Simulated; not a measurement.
**C₃H₃F₅O: one molecule under many settings**

How do the results and run time of C₃H₃F₅O respond when the settings are drawn wide?

Computed with an electronic-structure code, Gaussian basis. Level: the settings change from run to run.

### 1 The molecule

The structure was relaxed beforehand with PBE0-D4 in a triple-zeta def2 set.

SMILES `OC(F)(C(F)F)C(F)F`, 12 atoms, charge 0, spin multiplicity 1.

Atoms are counted from 1 here; the program's logs count them from 0.

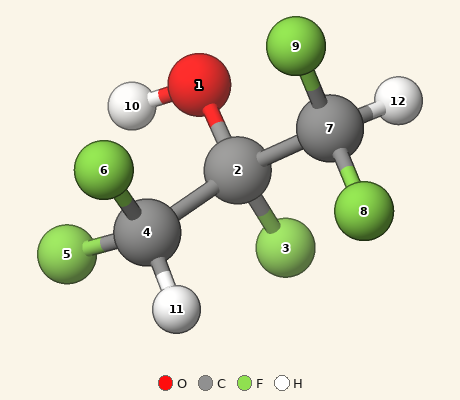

The geometry (oxygen red, carbon grey, fluorine green, hydrogen white); atoms are numbered from 1 in the order of the file.

Geometry (Å):

```
O     1.3068    0.9510    0.0685
C     0.4413   -0.0786   -0.0968
F     1.0520   -1.1377   -0.7441
C    -0.7598    0.2808   -0.9821
F    -0.2674    0.8587   -2.1093
F    -1.5463    1.1811   -0.3720
C     0.0670   -0.6118    1.2892
F    -0.8666   -1.5800    1.1450
F    -0.4456    0.3556    2.0629
H     1.4116    1.4140   -0.7720
H    -1.3458   -0.5968   -1.2611
H     0.9528   -1.0362    1.7718
```

### 2 PBE0/cc-pVTZ

Options: a point charge of 1.00 e beside it, D4 dispersion.

in.yaml reads:

```yaml
crystal:
  periodic: [false, false, false]
  atoms:
    - {symbol: O, position_ang: [1.306771, 0.951027, 0.068548]}
    - {symbol: C, position_ang: [0.441303, -0.078649, -0.096822]}
    - {symbol: F, position_ang: [1.051967, -1.137740, -0.744095]}
    - {symbol: C, position_ang: [-0.759839, 0.280775, -0.982062]}
    - {symbol: F, position_ang: [-0.267411, 0.858693, -2.109323]}
    - {symbol: F, position_ang: [-1.546310, 1.181143, -0.372009]}
    - {symbol: C, position_ang: [0.066978, -0.611807, 1.289185]}
    - {symbol: F, position_ang: [-0.866553, -1.579960, 1.144993]}
    - {symbol: F, position_ang: [-0.445602, 0.355570, 2.062879]}
    - {symbol: H, position_ang: [1.411641, 1.413976, -0.771975]}
    - {symbol: H, position_ang: [-1.345766, -0.596771, -1.261073]}
    - {symbol: H, position_ang: [0.952830, -1.036247, 1.771762]}
basis:
  gaussian: {orbitals: cc-pVTZ, point_charges: [{charge: 1.00, position_ang: [4.346, 0.844, 0.184]}]}
hamiltonian: {xc: {name: PBE0}, dispersion: d4}
```

Command:

```
$ dft run in.yaml --threads 5 --pin off --events-out ev --progress --plain --max-ram 66560MiB --backend cuda --devices 0, --max-vram 37GiB
```

The log of the run:

```text
Functional definition: PBE0
  name "PBE0"
  cite "Adamo & Barone, J. Chem. Phys. 110, 6158 (1999) doi:10.1063/1.478522"
  cite "Perdew, Burke & Ernzerhof, Phys. Rev. Lett. 77, 3865 (1996) doi:10.1103/PhysRevLett.77.3865"
  parent pbe
  parameter a = 0.25
  parameter kappa = 0.804
  parameter beta = 0.06672455060314922
  exchange = (1 - a)*pbe_x(kappa = kappa, mu = beta*pi^2/3) + a*exact_x
  correlation = pbe_c(beta = beta)
1596 factors; their error is unknown
mean field evaluation 1: about -18775.7939 eV, gradient 5.5e1 eV
mean field evaluation 2: about -18773.1861 eV, gradient 6.9e1 eV
mean field evaluation 4: about -18779.8381 eV, gradient 2.3e0 eV
mean field evaluation 8: about -18779.8419 eV, gradient 4.3e-2 eV
mean field evaluation 16: about -18779.8264 eV, gradient 2.4e-4 eV
mean field -18779.82644245 eV, -690.1458923365 hartree, gradient 5.2e-5 eV, S^2 0.000000; 0 other end points of the search recorded, 0 dependent functions left out
reference -18779.82646350 eV, -690.1458931100 hartree; 37, 37 occupied and 275, 275 virtual orbitals, 1596 factors
Total energy: -18780.04081679 eV, -690.1537704483 hartree
```

Wall time 12 s (1 × H100 (card shared with other runs) with 5 threads of AMD EPYC 7R13, shared host); peak host memory 0.83 GiB.

### 3 SVWN5/def2-TZVPP

Options: high accuracy.

Edit in.yaml of step 2 so:

```diff
@@ -16,3 +16,5 @@
 basis:
-  gaussian: {orbitals: cc-pVTZ, point_charges: [{charge: 1.00, position_ang: [4.346, 0.844, 0.184]}]}
-hamiltonian: {xc: {name: PBE0}, dispersion: d4}
+  gaussian: {orbitals: def2-TZVPP}
+hamiltonian: {xc: {name: SVWN5}}
+accuracy: high
+output: {forces: true}
```

The command is unchanged.

The log of the run:

```text
Functional definition: SVWN5
  name "SVWN5"
  cite "Dirac, Proc. Camb. Phil. Soc. 26, 376 (1930) doi:10.1017/S0305004100016108"
  cite "Slater, Phys. Rev. 81, 385 (1951) doi:10.1103/PhysRev.81.385"
  cite "Vosko, Wilk & Nusair, Can. J. Phys. 58, 1200 (1980) doi:10.1139/p80-159"
  exchange = slater_x
  correlation = vwn5_c
5747 factors; integrals over basis functions are off by at most 4.5e-8 eV
mean field evaluation 1: about -18665.2087 eV, gradient 6.2e1 eV
mean field evaluation 2: about -18655.0518 eV, gradient 1.0e2 eV
mean field evaluation 4: about -18671.3458 eV, gradient 5.6e0 eV
mean field evaluation 8: about -18671.3758 eV, gradient 8.0e-1 eV
mean field evaluation 16: about -18671.3768 eV, gradient 1.6e-4 eV
mean field -18671.37681384 eV, -686.1604419947 hartree, gradient 6.1e-8 eV, S^2 0.000000; 0 other end points of the search recorded, 0 dependent functions left out
the calculation of the forces begins
reference -18671.37681694 eV, -686.1604421089 hartree; 37, 37 occupied and 284, 284 virtual orbitals, 5747 factors
Total energy: -18671.37681694 eV, -686.1604421089 hartree
Atom 0 at     1.306771     0.951027     0.068548 Å, force    -0.271536    -0.482771     0.521755 eV/Å
Atom 1 at     0.441303    -0.078649    -0.096822 Å, force    -0.028879     0.180795     0.100062 eV/Å
Atom 2 at     1.051967    -1.137740    -0.744095 Å, force    -0.051987    -0.033579     0.001367 eV/Å
Atom 3 at    -0.759839     0.280775    -0.982062 Å, force     0.291301     0.250606     0.227814 eV/Å
Atom 4 at    -0.267411     0.858693    -2.109323 Å, force     0.099565     0.007756     0.088885 eV/Å
Atom 5 at    -1.546310     1.181143    -0.372009 Å, force     0.077795    -0.032894     0.048913 eV/Å
Atom 6 at     0.066978    -0.611807     1.289185 Å, force    -0.315454     0.226293    -0.296585 eV/Å
Atom 7 at    -0.866553    -1.579960     1.144993 Å, force     0.024853     0.053739    -0.078768 eV/Å
Atom 8 at    -0.445602     0.355570     2.062879 Å, force     0.004019     0.013047    -0.090363 eV/Å
Atom 9 at     1.411641     1.413976    -0.771975 Å, force     0.024999     0.317691    -0.581618 eV/Å
Atom 10 at    -1.345766    -0.596771    -1.261073 Å, force    -0.201419    -0.351352    -0.086424 eV/Å
Atom 11 at     0.952830    -1.036247     1.771762 Å, force     0.346744    -0.149333     0.144961 eV/Å
Dipole moment:     0.145522    -0.040245    -0.150065 e Å
```

It took 15 s on 1 × H100 (card shared with other runs) with 5 threads of AMD EPYC 7R13, shared host; peak host memory 1.4 GiB.

Largest force 0.761 eV/Å, dipole 1.02 D.

### 4 CCSD/STO-3G

This run has finite nuclei, high accuracy.

Edit in.yaml of step 3 so:

```diff
@@ -16,5 +16,5 @@
 basis:
-  gaussian: {orbitals: def2-TZVPP}
-hamiltonian: {xc: {name: SVWN5}}
+  gaussian: {orbitals: STO-3G, nuclear_model: gaussian}
+hamiltonian: {xc: {name: HF}}
+correlation: {method: ccsd}
 accuracy: high
-output: {forces: true}
```

Command:

```
$ dft run in.yaml --threads 5 --pin off --events-out ev --progress --plain --max-ram 66560MiB --backend cpu
```

The log of the run:

```text
Functional definition: HF
  name "HF"
  cite "Fock, Z. Phys. 61, 126 (1930) doi:10.1007/BF01340294"
  parent pbe
  exchange = exact_x
  correlation = 0
1149 factors; integrals over basis functions are off by at most 2.0e-8 eV
mean field evaluation 1: about -18438.3294 eV, gradient 5.3e1 eV
mean field evaluation 2: about -18438.8414 eV, gradient 5.3e1 eV
mean field evaluation 4: about -18448.5059 eV, gradient 3.3e0 eV
mean field evaluation 8: about -18448.5621 eV, gradient 6.8e-5 eV
mean field evaluation 16: about -18447.8675 eV, gradient 3.3e0 eV
mean field -18448.56211159 eV, -677.9721527163 hartree, gradient 1.1e-8 eV, S^2 0.000000; 0 other end points of the search recorded, 0 dependent functions left out
9 core orbitals not correlated: weight in the atoms' cores, before any rotation towards them, 1.000 or more for the frozen orbitals, at most 0.000 for the correlated occupied ones
reference -18448.56211159 eV, -677.9721527163 hartree; 28, 28 occupied and 11, 11 virtual orbitals, 1149 factors
second order -6.86192718 eV of doubles, -0.00000000 eV of singles
cycle   1  -8.07089911 eV  change    -1.2e0 eV  update   9.8e-2
cycle   2  -8.65051224 eV  change   -5.8e-1 eV  update   3.2e-2
cycle   3  -8.74492987 eV  change   -9.4e-2 eV  update   1.1e-2
cycle   4  -8.75006498 eV  change   -5.1e-3 eV  update   2.5e-3
cycle   5  -8.74993009 eV  change    1.3e-4 eV  update   7.2e-4
cycle   6  -8.75015146 eV  change   -2.2e-4 eV  update   2.4e-4
cycle   7  -8.75013833 eV  change    1.3e-5 eV  update   6.8e-5
cycle   8  -8.75009888 eV  change    3.9e-5 eV  update   2.8e-5
cycle   9  -8.75010432 eV  change   -5.4e-6 eV  update   8.7e-6
cycle  10  -8.75010443 eV  change   -1.1e-7 eV  update   3.4e-6
cycle  11  -8.75010283 eV  change    1.6e-6 eV  update   1.4e-6
cycle  12  -8.75010282 eV  change    1.5e-8 eV  update   4.0e-7
cycle  13  -8.75010275 eV  change    6.2e-8 eV  update   1.5e-7
cycle  14  -8.75010292 eV  change   -1.6e-7 eV  update   6.4e-8
cycle  15  -8.75010298 eV  change   -6.8e-8 eV  update   3.3e-8
cycle  16  -8.75010263 eV  change    3.6e-7 eV  update   1.2e-7
cycle  17  -8.75010261 eV  change    1.9e-8 eV  update   3.2e-8
cycle  18  -8.75010259 eV  change    1.8e-8 eV  update   1.2e-8
cycle  19  -8.75010259 eV  change   -1.3e-9 eV  update   3.5e-9
Total energy: -18457.31221418 eV, -678.2937130556 hartree
```

It took 3 s on 5 threads of AMD EPYC 7R13, shared host.

T1 0.008.

### 5 revPBE/def2-mTZVP

This run has atoms shaken by 0.15 Å, high accuracy, the search for lower states set to light.

in.yaml reads:

```yaml
crystal:
  periodic: [false, false, false]
  atoms:
    - {symbol: O, position_ang: [1.447333, 1.073456, 0.179347]}
    - {symbol: C, position_ang: [0.159445, 0.033087, -0.010188]}
    - {symbol: F, position_ang: [1.077898, -1.169372, -0.630892]}
    - {symbol: C, position_ang: [-0.899445, 0.595644, -1.050875]}
    - {symbol: F, position_ang: [-0.161311, 0.803304, -2.284185]}
    - {symbol: F, position_ang: [-1.681647, 1.255555, -0.482158]}
    - {symbol: C, position_ang: [0.336641, -0.428982, 1.101723]}
    - {symbol: F, position_ang: [-0.685379, -1.288471, 1.036665]}
    - {symbol: F, position_ang: [-0.546059, 0.412924, 2.025383]}
    - {symbol: H, position_ang: [1.571101, 1.103888, -0.838583]}
    - {symbol: H, position_ang: [-1.506147, -0.456832, -1.354940]}
    - {symbol: H, position_ang: [0.761475, -0.846269, 1.920411]}
basis:
  gaussian: {orbitals: def2-mTZVP}
hamiltonian: {xc: {name: revPBE}}
accuracy: high
scf: {lower_state_search: light}
output: {forces: true}
```

Same command.

The log of the run:

```text
Functional definition: revPBE
  name "revPBE"
  cite "Zhang & Yang, Phys. Rev. Lett. 80, 890 (1998) doi:10.1103/PhysRevLett.80.890"
  cite "Perdew, Burke & Ernzerhof, Phys. Rev. Lett. 77, 3865 (1996) doi:10.1103/PhysRevLett.77.3865"
  parameter kappa = 1.245
  parameter beta = 0.06672455060314922
  exchange = pbe_x(kappa = kappa, mu = beta*pi^2/3)
  correlation = pbe_c(beta = beta)
3837 factors; integrals over basis functions are off by at most 1.9e-8 eV
mean field evaluation 1: about -18776.5255 eV, gradient 6.3e1 eV
mean field evaluation 2: about -18736.7653 eV, gradient 1.5e2 eV
mean field evaluation 4: about -18782.9929 eV, gradient 6.4e0 eV
mean field evaluation 8: about -18783.0821 eV, gradient 3.8e-1 eV
mean field evaluation 16: about -18783.0729 eV, gradient 2.2e-3 eV
mean field -18783.07288050 eV, -690.2651967345 hartree, gradient 2.6e-8 eV, S^2 0.000000; 0 other end points of the search recorded, 0 dependent functions left out
the calculation of the forces begins
reference -18783.07288465 eV, -690.2651968868 hartree; 37, 37 occupied and 148, 148 virtual orbitals, 3837 factors
Total energy: -18783.07288465 eV, -690.2651968868 hartree
Atom 0 at     1.447333     1.073456     0.179347 Å, force    -2.104572    -0.410715    -3.419063 eV/Å
Atom 1 at     0.159445     0.033087    -0.010188 Å, force     7.907972     8.207864   -15.581921 eV/Å
Atom 2 at     1.077898    -1.169372    -0.630892 Å, force    -1.522385     1.133712    -0.667176 eV/Å
Atom 3 at    -0.899445     0.595644    -1.050875 Å, force     5.564066   -13.879883    -4.477867 eV/Å
Atom 4 at    -0.161311     0.803304    -2.284185 Å, force    -0.892382     1.743839     1.611408 eV/Å
Atom 5 at    -1.681647     1.255555    -0.482158 Å, force    -6.792813     9.033697     3.906957 eV/Å
Atom 6 at     0.336641    -0.428982     1.101723 Å, force    -5.726166    -3.805866    15.195010 eV/Å
Atom 7 at    -0.685379    -1.288471     1.036665 Å, force    -4.060231    -6.894892    -0.766613 eV/Å
Atom 8 at    -0.546059     0.412924     2.025383 Å, force     0.773021     3.020105     0.894372 eV/Å
Atom 9 at     1.571101     1.103888    -0.838583 Å, force     0.659892     0.511946     1.700303 eV/Å
Atom 10 at    -1.506147    -0.456832    -1.354940 Å, force     1.452119     2.053624     0.215835 eV/Å
Atom 11 at     0.761475    -0.846269     1.920411 Å, force     4.741479    -0.713432     1.388755 eV/Å
Dipole moment:    -0.190323     0.038121    -0.265929 e Å
```

Wall time 11 s (5 threads of AMD EPYC 7R13, shared host); peak memory 0.94 GiB.

Largest force 19.305 eV/Å, dipole 1.58 D.

### 6 SVWN5/cc-pVTZ

in.yaml reads:

```yaml
crystal:
  periodic: [false, false, false]
  atoms:
    - {symbol: O, position_ang: [1.306771, 0.951027, 0.068548]}
    - {symbol: C, position_ang: [0.441303, -0.078649, -0.096822]}
    - {symbol: F, position_ang: [1.051967, -1.137740, -0.744095]}
    - {symbol: C, position_ang: [-0.759839, 0.280775, -0.982062]}
    - {symbol: F, position_ang: [-0.267411, 0.858693, -2.109323]}
    - {symbol: F, position_ang: [-1.546310, 1.181143, -0.372009]}
    - {symbol: C, position_ang: [0.066978, -0.611807, 1.289185]}
    - {symbol: F, position_ang: [-0.866553, -1.579960, 1.144993]}
    - {symbol: F, position_ang: [-0.445602, 0.355570, 2.062879]}
    - {symbol: H, position_ang: [1.411641, 1.413976, -0.771975]}
    - {symbol: H, position_ang: [-1.345766, -0.596771, -1.261073]}
    - {symbol: H, position_ang: [0.952830, -1.036247, 1.771762]}
basis:
  gaussian: {orbitals: cc-pVTZ}
hamiltonian: {xc: {name: SVWN5}}
output: {forces: true}
```

Command:

```
$ dft run in.yaml --threads 5 --pin off --events-out ev --progress --plain --max-ram 66560MiB --backend cuda --devices 0, --max-vram 37GiB
```

The log of the run:

```text
Functional definition: SVWN5
  name "SVWN5"
  cite "Dirac, Proc. Camb. Phil. Soc. 26, 376 (1930) doi:10.1017/S0305004100016108"
  cite "Slater, Phys. Rev. 81, 385 (1951) doi:10.1103/PhysRev.81.385"
  cite "Vosko, Wilk & Nusair, Can. J. Phys. 58, 1200 (1980) doi:10.1139/p80-159"
  exchange = slater_x
  correlation = vwn5_c
1569 factors; their error is unknown
mean field evaluation 1: about -18664.8741 eV, gradient 6.1e1 eV
mean field evaluation 2: about -18655.9077 eV, gradient 9.6e1 eV
mean field evaluation 4: about -18670.5345 eV, gradient 5.0e0 eV
mean field evaluation 8: about -18670.5650 eV, gradient 1.9e-1 eV
mean field evaluation 16: about -18670.4891 eV, gradient 8.7e-3 eV
mean field -18670.48908323 eV, -686.1278184967 hartree, gradient 3.3e-5 eV, S^2 0.000000; 0 other end points of the search recorded, 0 dependent functions left out
the calculation of the forces begins
reference -18670.48911078 eV, -686.1278195091 hartree; 37, 37 occupied and 275, 275 virtual orbitals, 1569 factors
Total energy: -18670.48911078 eV, -686.1278195091 hartree
Atom 0 at     1.306771     0.951027     0.068548 Å, force    -0.246593    -0.450857     0.584625 eV/Å
Atom 1 at     0.441303    -0.078649    -0.096822 Å, force    -0.061196     0.140222     0.088107 eV/Å
Atom 2 at     1.051967    -1.137740    -0.744095 Å, force    -0.065669    -0.035045     0.002412 eV/Å
Atom 3 at    -0.759839     0.280775    -0.982062 Å, force     0.298214     0.249741     0.248557 eV/Å
Atom 4 at    -0.267411     0.858693    -2.109323 Å, force     0.118502     0.008599     0.095597 eV/Å
Atom 5 at    -1.546310     1.181143    -0.372009 Å, force     0.087199    -0.030569     0.063460 eV/Å
Atom 6 at     0.066978    -0.611807     1.289185 Å, force    -0.325501     0.233596    -0.310780 eV/Å
Atom 7 at    -0.866553    -1.579960     1.144993 Å, force     0.030338     0.056971    -0.094628 eV/Å
Atom 8 at    -0.445602     0.355570     2.062879 Å, force     0.002803     0.026261    -0.110474 eV/Å
Atom 9 at     1.411641     1.413976    -0.771975 Å, force    -0.000582     0.312038    -0.622128 eV/Å
Atom 10 at    -1.345766    -0.596771    -1.261073 Å, force    -0.194188    -0.361918    -0.079663 eV/Å
Atom 11 at     0.952830    -1.036247     1.771762 Å, force     0.356674    -0.149039     0.134916 eV/Å
Dipole moment:     0.145770    -0.033698    -0.153403 e Å
```

It took 11 s on 1 × H100 (card shared with other runs) with 5 threads of AMD EPYC 7R13, shared host; peak host memory 0.81 GiB.

Largest force 0.778 eV/Å, dipole 1.03 D.

### 7 revPBE/cc-pVTZ-DK

Options: coordinates scaled by 1.05, D4 dispersion.

in.yaml reads:

```yaml
crystal:
  periodic: [false, false, false]
  atoms:
    - {symbol: O, position_ang: [1.372109, 0.998578, 0.071976]}
    - {symbol: C, position_ang: [0.463368, -0.082582, -0.101663]}
    - {symbol: F, position_ang: [1.104565, -1.194627, -0.781300]}
    - {symbol: C, position_ang: [-0.797831, 0.294813, -1.031165]}
    - {symbol: F, position_ang: [-0.280782, 0.901628, -2.214789]}
    - {symbol: F, position_ang: [-1.623626, 1.240200, -0.390609]}
    - {symbol: C, position_ang: [0.070327, -0.642398, 1.353644]}
    - {symbol: F, position_ang: [-0.909880, -1.658958, 1.202243]}
    - {symbol: F, position_ang: [-0.467882, 0.373349, 2.166023]}
    - {symbol: H, position_ang: [1.482223, 1.484675, -0.810573]}
    - {symbol: H, position_ang: [-1.413054, -0.626609, -1.324126]}
    - {symbol: H, position_ang: [1.000472, -1.088059, 1.860350]}
basis:
  gaussian: {orbitals: cc-pVTZ-DK}
hamiltonian: {xc: {name: revPBE}, dispersion: d4}
```

Same command.

The log of the run:

```text
Functional definition: revPBE
  name "revPBE"
  cite "Zhang & Yang, Phys. Rev. Lett. 80, 890 (1998) doi:10.1103/PhysRevLett.80.890"
  cite "Perdew, Burke & Ernzerhof, Phys. Rev. Lett. 77, 3865 (1996) doi:10.1103/PhysRevLett.77.3865"
  parameter kappa = 1.245
  parameter beta = 0.06672455060314922
  exchange = pbe_x(kappa = kappa, mu = beta*pi^2/3)
  correlation = pbe_c(beta = beta)
1572 factors; their error is unknown
mean field evaluation 1: about -18801.2988 eV, gradient 6.0e1 eV
mean field evaluation 2: about -18789.6664 eV, gradient 1.0e2 eV
mean field evaluation 4: about -18806.3011 eV, gradient 5.2e0 eV
mean field evaluation 8: about -18806.3389 eV, gradient 2.6e-1 eV
mean field evaluation 16: about -18806.2546 eV, gradient 8.1e-4 eV
mean field -18806.25455438 eV, -691.1171075364 hartree, gradient 3.3e-5 eV, S^2 0.000000; 0 other end points of the search recorded, 0 dependent functions left out
reference -18806.25459154 eV, -691.1171089021 hartree; 37, 37 occupied and 275, 275 virtual orbitals, 1572 factors
Total energy: -18807.09125930 eV, -691.1478558749 hartree
Relativity: scalar
```

Run time: 11 s. Hardware: 1 × H100 (card shared with other runs) with 5 threads of AMD EPYC 7R13, shared host; peak host memory 0.82 GiB.

### 8 r2SCAN0/6-31G

Options: D3(BJ) dispersion.

in.yaml reads:

```yaml
crystal:
  periodic: [false, false, false]
  atoms:
    - {symbol: O, position_ang: [1.306771, 0.951027, 0.068548]}
    - {symbol: C, position_ang: [0.441303, -0.078649, -0.096822]}
    - {symbol: F, position_ang: [1.051967, -1.137740, -0.744095]}
    - {symbol: C, position_ang: [-0.759839, 0.280775, -0.982062]}
    - {symbol: F, position_ang: [-0.267411, 0.858693, -2.109323]}
    - {symbol: F, position_ang: [-1.546310, 1.181143, -0.372009]}
    - {symbol: C, position_ang: [0.066978, -0.611807, 1.289185]}
    - {symbol: F, position_ang: [-0.866553, -1.579960, 1.144993]}
    - {symbol: F, position_ang: [-0.445602, 0.355570, 2.062879]}
    - {symbol: H, position_ang: [1.411641, 1.413976, -0.771975]}
    - {symbol: H, position_ang: [-1.345766, -0.596771, -1.261073]}
    - {symbol: H, position_ang: [0.952830, -1.036247, 1.771762]}
basis:
  gaussian: {orbitals: 6-31G}
hamiltonian: {xc: {name: r2SCAN0}, dispersion: d3bj}
output: {forces: true}
```

Command:

```
$ dft run in.yaml --threads 5 --pin off --events-out ev --progress --plain --max-ram 66560MiB --backend cpu
```

The log of the run:

```text
Warning: the engine holds no damping parameters fitted to this dispersion correction and functional, so the run takes those fitted to r2scan0 beside the three-body term, which d3bj leaves out (hamiltonian.dispersion, under Limitations)
Functional definition: r2SCAN0
  name "r2SCAN0"
  cite "Bursch, Neugebauer, Ehlert & Grimme, J. Chem. Phys. 156, 134105 (2022) doi:10.1063/5.0086040"
  cite "Furness, Kaplan, Ning, Perdew & Sun, J. Phys. Chem. Lett. 11, 8208 (2020) doi:10.1021/acs.jpclett.0c02405"
  cite "Furness, Kaplan, Ning, Perdew & Sun, J. Phys. Chem. Lett. 11, 9248 (2020) doi:10.1021/acs.jpclett.0c03077"
  parent r2scan
  parameter a = 0.25
  parameter k0 = 0.174
  parameter k1 = 0.065
  parameter a1 = 4.9479
  exchange = (1 - a)*r2scan_x(k0 = k0, k1 = k1, a1 = a1) + a*exact_x
  correlation = r2scan_c
927 factors; integrals over basis functions are off by at most 2.2e-4 eV
mean field evaluation 1: about -18770.4348 eV, gradient 5.0e1 eV
mean field evaluation 2: about -18767.5888 eV, gradient 6.6e1 eV
mean field evaluation 4: about -18774.5123 eV, gradient 1.6e0 eV
mean field evaluation 8: about -18774.8293 eV, gradient 2.2e-1 eV
mean field evaluation 16: about -18774.8294 eV, gradient 3.7e-5 eV
mean field -18774.82939222 eV, -689.9622541275 hartree, gradient 5.2e-6 eV, S^2 0.000000; 0 other end points of the search recorded, 0 dependent functions left out
the calculation of the forces begins
reference -18774.82939588 eV, -689.9622542622 hartree; 37, 37 occupied and 50, 50 virtual orbitals, 927 factors
Total energy: -18774.90241038 eV, -689.9649374956 hartree
Atom 0 at     1.306771     0.951027     0.068548 Å, force     0.291793     0.533094     0.111811 eV/Å
Atom 1 at     0.441303    -0.078649    -0.096822 Å, force    -1.628656     0.154031     1.022629 eV/Å
Atom 2 at     1.051967    -1.137740    -0.744095 Å, force     0.584159    -1.177247    -0.751723 eV/Å
Atom 3 at    -0.759839     0.280775    -0.982062 Å, force     0.273488    -2.363827     0.577702 eV/Å
Atom 4 at    -0.267411     0.858693    -2.109323 Å, force     0.863168     0.790128    -1.476241 eV/Å
Atom 5 at    -1.546310     1.181143    -0.372009 Å, force    -1.054997     1.258676     1.028573 eV/Å
Atom 6 at     0.066978    -0.611807     1.289185 Å, force     2.305546    -0.069596    -0.812145 eV/Å
Atom 7 at    -0.866553    -1.579960     1.144993 Å, force    -1.284384    -1.326342    -0.397401 eV/Å
Atom 8 at    -0.445602     0.355570     2.062879 Å, force    -0.706737     1.486121     0.991848 eV/Å
Atom 9 at     1.411641     1.413976    -0.771975 Å, force     0.328472     0.451345    -0.252001 eV/Å
Atom 10 at    -1.345766    -0.596771    -1.261073 Å, force     0.182068     0.147881     0.125770 eV/Å
Atom 11 at     0.952830    -1.036247     1.771762 Å, force    -0.153919     0.115736    -0.168821 eV/Å
Dipole moment:     0.167753    -0.091658    -0.212178 e Å
```

Wall time 3.1 s (5 threads of AMD EPYC 7R13, shared host); peak memory 0.26 GiB.

Largest force 2.449 eV/Å, dipole 1.37 D.

(Continued in part 2 of 2.)
